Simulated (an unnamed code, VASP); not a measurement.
# Mg2Si: VASP beside the unnamed code

Wanted: the spread between two codes on one cell, functional and k mesh. The cell comes out of the VASP series on this material, whose earlier steps may have relaxed, scaled or displaced it; both programs get it as it stands.

Program: the unnamed code. Level of theory: plane waves, with VASP 6.6.1 beside it; relaxation of cell and atoms at LDA. Results are calculated unless marked as measured.

## Step 1: Starting point

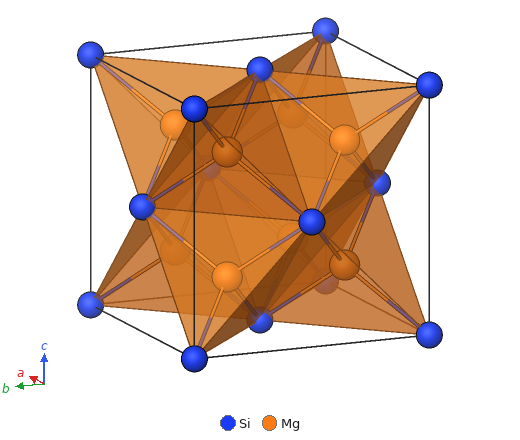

Start, viewed from a free direction; silicon blue, magnesium orange. This picture shows the conventional cell, with its axes. Some periodic images of atoms are drawn too.

Structure file:

```xyz
3
Lattice="0.0000 3.1250 3.1250 3.1250 0.0000 3.1250 3.1250 3.1250 0.0000" Properties=species:S:1:pos:R:3 pbc="T T T"
Si    0.0000    0.0000    0.0000
Mg    4.6875    4.6875    4.6875
Mg    1.5625    1.5625    1.5625
```

## Step 2: VASP: relaxation of cell and atoms, LDA

The relaxed volume is the usual yardstick between codes: its relative difference is about their pressure difference at one cell divided by the bulk modulus.

Lines of VASP's logs that name or quote its potential files are left out.

Input file INCAR:

```
SYSTEM = Mg2Si
PREC = Accurate
ENCUT = 450
EDIFF = 1E-06
NELM = 100
ISMEAR = 1
SIGMA = 0.15
LREAL = .FALSE.
ALGO = Normal
GGA = CA
NBANDS = 10
LORBIT = 11
LWAVE = .FALSE.
LCHARG = .FALSE.
KPAR = 4
IBRION = 2
NSW = 50
ISIF = 3
EDIFFG = -0.006
```

Input file POSCAR:

```
Mg2Si
1.0
    0.0000000000      3.1250175921      3.1250175921
    3.1250175921      0.0000000000      3.1250175921
    3.1250175921      3.1250175921      0.0000000000
Si Mg
1 2
Direct
    0.0000000000      0.0000000000      0.0000000000
    0.7500000000      0.7500000000      0.7500000000
    0.2500000000      0.2500000000      0.2500000000
```

Input file KPOINTS:

```
Automatic mesh
0
Gamma
10 10 10
0 0 0
```

Potentials, in the order of the species: Si and Mg (LDA family, release 64).

Command:

```console
mpirun -np 4 vasp_std
```

Numbers of over 12 decimals in the logs are rounded to 6 here.

The log of the run:

```text
[banner, memory and clock lines left out]
running    4 mpi-ranks, on    1 nodes
 distrk:  each k-point on    1 cores,    4 groups
 distr:  one band on    1 cores,    1 groups

 POSCAR found type information on POSCAR SiMg
 POSCAR found :  2 types and       3 ions
 LDA part: xc-table for (Slater(with rela. corr.)+CA(PZ))
 , standard interpolation
 POSCAR, INCAR and KPOINTS ok, starting setup
 FFT: planning ... GRIDC
 FFT: planning ... GRID_SOFT
 FFT: planning ... GRID
 WAVECAR not read
 entering main loop
       N       E                     dE             d eps       ncg     rms          rms(c)
DAV:   1     0.252738618422E+01    0.25274E+01   -0.25273E+03   940   0.509E+02
DAV:   2    -0.102485684549E+02   -0.12776E+02   -0.11998E+02  1326   0.647E+01
DAV:   3    -0.107447782698E+02   -0.49621E+00   -0.49424E+00  1194   0.104E+01
DAV:   4    -0.107484918174E+02   -0.37135E-02   -0.37131E-02  1174   0.110E+00
DAV:   5    -0.107485265244E+02   -0.34707E-04   -0.34706E-04  1144   0.103E-01    0.367E+00
DAV:   6    -0.102162354305E+02    0.53229E+00   -0.11429E+00  1046   0.383E+00    0.197E+00
DAV:   7    -0.101372025424E+02    0.79033E-01   -0.37355E-01  1140   0.233E+00    0.964E-01
DAV:   8    -0.101326955030E+02    0.45070E-02   -0.14781E-02  1038   0.660E-01    0.194E-01
DAV:   9    -0.101324945490E+02    0.20095E-03   -0.90629E-04  1060   0.135E-01    0.983E-02
DAV:  10    -0.101325067011E+02   -0.12152E-04   -0.73066E-05  1192   0.444E-02    0.589E-02
DAV:  11    -0.101325037078E+02    0.29933E-05   -0.79699E-06  1044   0.120E-02    0.122E-02
DAV:  12    -0.101325035810E+02    0.12680E-06   -0.13646E-06   604   0.512E-03
   1 F= -.10132504E+02 E0= -.10132678E+02  d E =-.101325E+02
 curvature:   0.00 expect dE= 0.000E+00 dE for cont linesearch  0.000E+00
 trial: gam= 0.00000 g(F)=  0.971E-50 g(S)=  0.378E-06 ort = 0.000E+00 (trialstep = 0.100E+01)
 search vector abs. value=  0.378E-06
 reached required accuracy - stopping structural energy minimisation
```

Hardware: 4 MPI ranks of AMD EPYC 7R43 (Zen 3), shared host.

Parts of OUTCAR (step 2):

```text
ion  position               nearest neighbor table
   1  0.000  0.000  0.000-   2 2.71   2 2.71   2 2.71   3 2.71   3 2.71   3 2.71   3 2.71   2 2.71

  LATTYP: Found a face centered cubic cell.
 ALAT       =     6.2500351842

 Subroutine GETGRP returns: Found 48 space group operations
 (whereof 48 operations were pure point group operations)

The static configuration has the point symmetry O_h .

 Found     47 irreducible k-points:

   k-points           NKPTS =     47   k-points in BZ     NKDIM =     47   number of bands    NBANDS=     10

   dimension x,y,z NGX =    32 NGY =   32 NGZ =   32
   dimension x,y,z NGXF=    64 NGYF=   64 NGZF=   64

   ENCUT  =  450.0 eV  33.07 Ry    5.75 a.u.   7.64  7.64  7.64*2*pi/ulx,y,z

   NELECT =       8.0000    total number of electrons

 k-points in reciprocal lattice and weights: Automatic mesh
   0.00000000  0.00000000  0.00000000       0.001
   0.10000000  0.00000000  0.00000000       0.008
   0.20000000  0.00000000  0.00000000       0.008
   0.30000000  0.00000000  0.00000000       0.008
   0.40000000  0.00000000  0.00000000       0.008
   0.50000000  0.00000000  0.00000000       0.004
   0.10000000  0.10000000  0.00000000       0.006
   0.20000000  0.10000000  0.00000000       0.024
   0.30000000  0.10000000  0.00000000       0.024
[...]
-0.30000000  0.40000000  0.20000000       0.024
  -0.30000000  0.50000000  0.20000000       0.012

 average (electrostatic) potential at core
       1 -86.2382       2 -37.8856       3 -37.8856

 E-fermi :   3.8382

 k-point     1 :       0.0000    0.0000    0.0000
  band No.  band energies     occupation
      1      -5.5436      2.00000
      2       3.7874      1.53868
      3       3.7874      1.53868
      4       3.7874      1.53868
      5       5.8221     -0.00000
      6       6.3607     -0.00000
      7       6.3607     -0.00000
      8       6.3607     -0.00000
      9       9.4804      0.00000
    ...

 k-point     2 :       0.1000    0.0000    0.0000
  band No.  band energies     occupation
      1      -5.4492      2.00000
      2       2.9432      2.00000
      3       3.6781      2.06156
      4       3.6781      2.06156
      5       5.9699     -0.00000
      6       6.5569     -0.00000
      7       6.5569     -0.00000
      8       6.8848      0.00000
      9       9.0151      0.00000
    ...

 k-point     3 :       0.2000    0.0000    0.0000
  band No.  band energies     occupation
      1      -5.1740      2.00000
      2       1.5810      2.00000
      3       3.4523      2.00166
      4       3.4523      2.00166
      5       5.6757     -0.00000
      6       6.8381     -0.00000
      7       6.8381     -0.00000
      8       8.1768      0.00000
      9       8.6864      0.00000
    ...

  Total        0.0027978      0.0027978      0.0027978      0.0000000      0.0000000     -0.0000000
  in kB        0.0734416      0.0734416      0.0734416      0.0000000      0.0000000     -0.0000000
  external PRESSURE =       0.0734416 kB  Pullay stress =       0.0000000 kB

  energy-cutoff  :      450.00
  volume of cell :       61.04
      direct lattice vectors                 reciprocal lattice vectors
     0.000000000  3.125017592  3.125017592    -0.159999099  0.159999099  0.159999099
     3.125017592  0.000000000  3.125017592     0.159999099 -0.159999099  0.159999099
     3.125017592  3.125017592  0.000000000     0.159999099  0.159999099 -0.159999099

 POSITION                                       TOTAL-FORCE (eV/Angst)
 -----------------------------------------------------------------------------------
      0.00000      0.00000      0.00000        -0.000000     -0.000000     -0.000000
      4.68753      4.68753      4.68753        -0.000000     -0.000000      0.000000
      1.56251      1.56251      1.56251         0.000000      0.000000      0.000000
 -----------------------------------------------------------------------------------
    total drift:                                0.000000      0.000000      0.000000

  FREE ENERGIE OF THE ION-ELECTRON SYSTEM (eV)
  ---------------------------------------------------
  free  energy   TOTEN  =       -10.1325035810 eV

  energy  without entropy=      -10.1330270513  energy(sigma->0) =      -10.13267807

 reached required accuracy - stopping structural energy minimisation

 total charge
# of ion       s       p       d       tot
------------------------------------------
    1        0.764   0.980   0.000   1.745
    2        0.192   0.157   0.027   0.376
    3        0.192   0.157   0.027   0.376
--------------------------------------------------
tot          1.149   1.294   0.053   2.496

[... 3 further parts left out ...]
```

CONTCAR:

```
Mg2Si
   1.00000000000000
     0.0000000000000000    3.1250175920999999    3.1250175920999999
     3.1250175920999999    0.0000000000000000    3.1250175920999999
     3.1250175920999999    3.1250175920999999    0.0000000000000000
  Si              Mg
     1     2
Direct
     0.0000000000000000    0.0000000000000000    0.0000000000000000
     0.7500000000000000    0.7500000000000000    0.7500000000000000
     0.2500000000000000    0.2500000000000000    0.2500000000000000
```

## Step 3: unnamed code: relaxation of cell and atoms, LDA

The unnamed code runs on its default PAW (the set named soft_2) files.

The same cell, functional (in two slightly different forms), mesh and smearing now go to the unnamed code, which takes its cutoff from its data sets.

Input file input.yaml:

```yaml
crystal:
  lattice:
    - [0.0, 3.1250175921, 3.1250175921]
    - [3.1250175921, 0.0, 3.1250175921]
    - [3.1250175921, 3.1250175921, 0.0]
  atoms:
    - { symbol: Si, position: [0.0, 0.0, 0.0] }
    - { symbol: Mg, position: [0.75, 0.75, 0.75] }
    - { symbol: Mg, position: [0.25, 0.25, 0.25] }
hamiltonian:
  xc: lda
  pseudopotentials: { kind: paw }
kpoints:
  mp_grid: { grid: [10, 10, 10] }
scf:
  occupations: { method: methfessel_paxton, width: 0.15 }
relax:
  f_tol: 0.01
  max_steps: 60
  cell: { stress_tol: 0.05 }
output:
  forces: true
  stress: true
  write_density: true
  write_potential: true
  elf: true
  volumetric_format: npy
```

Command:

```console
dft run input.yaml --threads 4 --pin off --max-ram 9216MiB --backend cpu --events-out ev --progress --plain --runs-dir out
```

The log of the run:

```text
Engine: dft, aarch64-unknown-linux-gnu
Pseudopotentials: kind: paw
Pseudopotential: Si, paw, valence charge 4, recommended cutoff 420 eV (normal), Si.paw
Pseudopotential: Mg, paw, valence charge 10, recommended cutoff 420 eV (normal), Mg.paw
Functional definition: SPW92
  exchange = slater_x
  correlation = pw_c
Crystal: 3 atoms, lattice volume = 61.036 Å³
Basis set: ecut = 420 eV, 1243 PW (Γ)
Bands: 16, of which v1, the nominal top of the filled ones, is band 12 counted from 1 (11 counted from 0)
Symmetry: 48 space group operations
Space group: Fm-3m (ITA 225), of the structure as read, at distance tolerance 3.9e-5 Å
k-points: 47 of 1000
Non-local potential: Si, projectors of the file, l = 0: 2, l = 1: 2, l = 2: 2
Non-local potential: Mg, projectors of the file, l = 0: 3, l = 1: 2, l = 2: 1
PAW form: soft (Blöchl's): semilocal exchange-correlation on the pseudo side does not see the compensation charge
PAW frozen core: Si, regenerated for the run's functional, and the local potential with it (the file was generated under x = pbe(κ = 0.804, μ = 0.219515), c = pbe(β = 0.066725))
PAW frozen core: Mg, regenerated for the run's functional, and the local potential with it (the file was generated under x = pbe(κ = 0.804, μ = 0.219515), c = pbe(β = 0.066725))
PAW one-centre angular grid: Si, 110 points (default); XC on 64 Gauss nodes
PAW one-centre angular grid: Mg, 110 points (default); XC on 64 Gauss nodes
Initial density: superposition of atomic densities (neutral atoms: chi_scale 0, normalization atom), corrected by the library's trained network
Initial wavefunctions: pseudopotential atomic-orbital guess
Functional: x = slater, c = lda
SCF iter   1: F=—  HF=-4412.390687 eV  |F-HF|=—  |Δ(HF+E_count)|=         —  Δρ=7.50e-3  dr2=4.31e-2  ethr=1.77e-3  ⟨swp⟩=5.1  Hψ=3637  notcnv=0
preconditioner: auto → none  [insulator: Δε(μ)=0.224 eV  Ē_g=7.139 eV  σ=0.150 eV  W_gap=0.72  n_scr=14 (ndim 8)  ℏωp=13.4 eV  f_vac=0.009  D(μ)=0.13/eV (n_scr^D=0)  ε∞_Penn≈4.5]
SCF iter   2: F=—  HF=-4412.372501 eV  |F-HF|=—  |Δ(HF+E_count)|=   1.82e-2  S|Δr|=    0.00e0  Δρ=2.78e-3  dr2=2.69e-3  ethr=1.80e-4  ⟨swp⟩=1.9  Hψ=1223  notcnv=0
SCF iter   3: F=—  HF=-4412.371439 eV  |F-HF|=—  |Δ(HF+E_count)|=   1.06e-3  S|Δr|=    0.00e0  Δρ=7.42e-4  dr2=3.19e-4  ethr=1.12e-5  ⟨swp⟩=2.0  Hψ=1125  notcnv=0
SCF iter   4: F=—  HF=-4412.371394 eV  |F-HF|=—  |Δ(HF+E_count)|=   4.49e-5  S|Δr|=    0.00e0  Δρ=1.25e-4  dr2=7.74e-6  ethr=1.33e-6  ⟨swp⟩=1.3  Hψ=767  notcnv=0
SCF iter   5: F=—  HF=-4412.371395 eV  |F-HF|=—  |Δ(HF+E_count)|=   1.29e-6  S|Δr|=    0.00e0  Δρ=2.09e-5  dr2=3.81e-7  ethr=3.22e-8  ⟨swp⟩=2.9  Hψ=1200  notcnv=0
SCF iter   6: F=-4412.371395 eV  HF=-4412.371395 eV  |F-HF|=6.43e-8  |Δ(HF+E_count)|=   8.08e-8  S|Δr|=    0.00e0  Δρ=7.73e-6  dr2=8.08e-8  ethr=4.17e-10  ⟨swp⟩=8.2  Hψ=4659  notcnv=0
SCF 1 converged in 6 iterations: F = -4412.371395 eV  dr2 = 8.08e-8
  greatest PAW one-centre occupation: 1.000 electrons in one spin orbital (limit 2), on the Mg atom at site 2 (counted from 0), in its partial waves of l = 1
relax step   1: F+E_penalty+E_count = -4412.37139488 eV  Δ(F+E_penalty+E_count) = +0.000e0 eV  max|allowed force component| = 1.311e-17 eV/Å  Δτ_max = 0.0000 Å  P = +0.288 GPa  Ω = 61.036 Å³  (6 SCF iters, dr2 threshold 1.00e-7 eV, accepted)
[...]
relax step   2: F+E_penalty+E_count = -4412.37161695 eV  Δ(F+E_penalty+E_count) = -2.221e-4 eV  max|allowed force component| = 7.633e-17 eV/Å  Δτ_max = 0.0000 Å  P = -0.038 GPa  Ω = 61.371 Å³  energy of the carried Pulay correction = -3.722e-5 eV  (4 SCF iters, dr2 threshold 2.07e-7 eV, accepted)
[...]
relax step   3: F+E_penalty+E_count = -4412.37165032 eV  Δ(F+E_penalty+E_count) = -3.337e-5 eV  max|allowed force component| = 7.710e-17 eV/Å  Δτ_max = 0.0000 Å  P = -0.038 GPa  Ω = 61.371 Å³  stress off target by 3.77e-2 GPa  SCF on the basis re-selected at this cell (its energy is not comparable with the rows above)  (4 SCF iters)
basis re-selected at this cell: Δ(F+E_penalty+E_count) = -3.337e-5 eV, ΔP = +0.001 GPa vs the last step (what re-selecting the basis moved, of the pressure what is left beyond the Pulay correction that the steps carried, after the strain that the cell walked since its last selection, with what the two solves' SCF thresholds leave and, on support functions, any second-order correction that the steps lacked; it is no m [...]
SCF converged after 4 iterations
Stability not checked: this state was not tested for a lower state beside it, because cold or Methfessel-Paxton smearing, or corrected tetrahedra, fill the levels in a way that the test cannot read (fill_not_monotonic; see scf.lower_state_search)
Free energy (F): -4412.371650 eV
Harris-Foulkes:  -4412.371650 eV  (|F-HF|=1.18e-11)
Internal energy: -4412.372198 eV  (E = F + TS)
E sigma→0 (E₀):  -4412.371787 eV
Entropy (-TS):   0.000548 eV (0.183 meV/atom)
Fermi energy:    6.132525 eV
Step filling:    the computed levels leave a gap of 0.1150 eV = 0.8 smearing widths at the electron count; against every level under it full and every level over it empty, smearing changes F+E_penalty+E_count by +0.249 meV and its σ→0 estimate by +0.112 meV
--- Per-component energies (eV) ---
  E_band       = -696.440379
  E_kinetic    = 192.635284
  E_local      = -3367.817016  (includes V_loc(G=0)·N_el)
  E_nonlocal   = 219.991626
  E_hartree    = 1220.345021
  E_xc         = -112.527571
  E_vxc        = -122.165864  (∫ρ·V_xc dr)
  E_paw        = -1028.491106  (= ΣΔE_a)
  E_vpaw       = -59.774536  (= ΣTr[D̂ρ^β])
  E_aug_tail   = 0.000015  (compensation charges beyond the density's cutoff)
  E_ewald      = -1536.893740
  E_core_change = 0.385289  (= ΣΔE_core)
  E_smearing   = 0.000548  (= −TS)
  E_closure    = -0.000000  (closes the sum)
  Σ components = -4412.371650   (vs F -4412.371650, Δ=0.00e0)
--- Forces (eV/Å), atoms counted from 1 ---
  atom   1  Si    -0.00000000     0.00000000    -0.00000000
  atom   2  Mg    -0.00000000    -0.00000000    -0.00000000
  atom   3  Mg     0.00000000     0.00000000     0.00000000
  max |Σ_I F_I| component: 2.31e-17 eV/Å
--- Stress (GPa, compression-positive) ---
       -0.037696       0.000000       0.000000
        0.000000      -0.037696      -0.000000
        0.000000      -0.000000      -0.037696
  P = ⅓ Tr σ = -0.0377 GPa (-0.377 kbar)
--- Band table (eV; the first three rows and the last of 47) ---
  k-point 0: bands = [... 8 lower, -3.2313, 6.0796, 6.0796, 6.0796, 8.0646, 8.6485, 8.6485, 8.6485]
  k-point 1: bands = [... 8 lower, -3.1370, 5.2351, 5.9712, 5.9712, 8.2320, 8.8435, 8.8435, 9.1507]
  k-point 2: bands = [... 8 lower, -2.8624, 3.8785, 5.7468, 5.7468, 7.9409, 9.1242, 9.1242, 10.4326]
  k-point 46: bands = [... 8 lower, -1.0822, 2.0637, 2.7275, 3.3721, 8.2762, 8.7804, 10.5693, 10.6498]
--- Relaxed structure (2 steps of the walk, 2 accepted, 1 SCFs on fresh bases) ---
  F+E_penalty+E_count = -4412.37165032 eV   max|allowed force component| = 7.710e-17 eV/Å   (the final SCF, on the basis selected at the relaxed cell)
  cell:  # Å, volume = 61.3713 Å³
    - [0, 3.130726, 3.130726]
    - [3.130726, 0, 3.130726]
    - [3.130726, 3.130726, 0]
  atoms:
    - { symbol: Si, position: [0, 0, 0] }
    - { symbol: Mg, position: [0.750000, 0.750000, 0.750000] }
    - { symbol: Mg, position: [0.25, 0.25, 0.25] }
```

It took 2.2 s on 4 threads of Arm Neoverse V1, shared host; peak memory 0.36 GiB; 7.6 s of CPU time.

## Step 4: Comparison

Known differences besides the PAW data sets themselves: the two LDA forms differ slightly; both relaxations stop at a tolerance, which leaves soft axes loose, and VASP keeps its plane-wave basis; the data sets hold 24 valence electrons in the unnamed code (default PAW (the set named soft_2) files) and 8 in VASP; the cutoff is 420 eV in the unnamed code and 450 eV in VASP; the unnamed code makes its cores anew for this functional, VASP keeps those of its LDA data sets; the unnamed code adds a Pulay correction to the stress that steers its cell, VASP none. Total energies have different zeros and are not compared.

Compared:

```
                                         quantity  unnamed  VASP  difference
                                      volume (Å³)   61.37  61.04     +0.55 %
edge a after relaxation, in the typed setting (Å)   4.428  4.419     +0.18 %
```

The walks stopped with -0.04 GPa left in the unnamed code and 0.01 GPa in VASP; each walk ends within a tolerance, so the volume difference is uncertain by about these residues over the bulk modulus, most in soft cells.

## Step 5: Results

```yaml
difference_in_volume_relaxation_of_cell_and_atoms_lda: 0.55 %
```

The difference in volume is 0.55 % (relaxation of cell and atoms, LDA), within the 1.2 % picked in this series as the mark of a large difference, as far as the stopping tolerances let one tell. Differences of this kind measure data sets and numerical settings, not the functional's error against experiment.

[Lines on the potential files, build, host, timing and source positions are cut from VASP's logs without a mark.]

[Logs are printed without paths, hosts, clocks, repeated set-up lines and the standing remarks that a program may print on its own settings, such as how far it seeks lower states.]

[Hosts, paths, dates, database ids (printed as entryN), source tags and the programs' standing remarks are cut or masked in the printed files.]
